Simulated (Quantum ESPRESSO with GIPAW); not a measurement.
# Parts of the ¹⁷O shielding in Al₂O₃

Al₂O₃ in the orthorhombic space group Cmc2₁. The magnetic shielding tensors come from a GIPAW calculation (PBEsol, Quantum ESPRESSO), after the atoms had been relaxed in the given cell. The method adds up four parts: the currents of the core electrons, of the valence electrons as smooth waves, and two corrections for what these waves miss close to the nucleus, one diamagnetic and one paramagnetic.

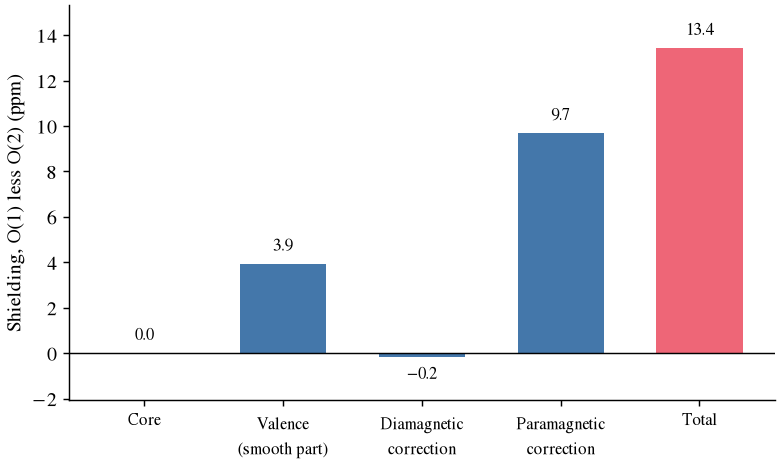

| site | neighbours | core | valence | diamagnetic corr. | paramagnetic corr. | shielding (ppm) |
| --- | --- | --- | --- | --- | --- | --- |
| O(2) | three Al at 1.79 to 1.80 Å | 270.5 | 60.8 | 18.3 | −136.5 | 213.1 |
| O(1) | the bridge Al–O–Al (angle 147°) | 270.5 | 64.7 | 18.1 | −126.8 | 226.6 |

O(1) is shielded by 13.4 ppm more than O(2). Most of this, 9.7 ppm, comes from the paramagnetic correction. The core part is that of the free atom and so the same on both. Paramagnetic currents need empty states that the field can mix in, so they answer to bonding far more than diamagnetic ones do. Al₂O₃ normally takes another structure (R3̄c).

Wall times in the study that this comes from, which may hold more runs than are used here (PBEsol, Al2O3, 10 atoms, k-mesh 4×4×4, cutoff 55 Ry), all on 4 MPI ranks of Arm Neoverse V2, shared host:

| program | run | wall time |
| --- | --- | --- |
| Quantum ESPRESSO | SCF | 70 s |
| Quantum ESPRESSO's gipaw.x | NMR shieldings | 8.5 min |

Each time is that of one step. Some steps read the files of earlier runs, which need not all be listed here.

[This study's Quantum ESPRESSO runs used a patched development version (8.0dev).]
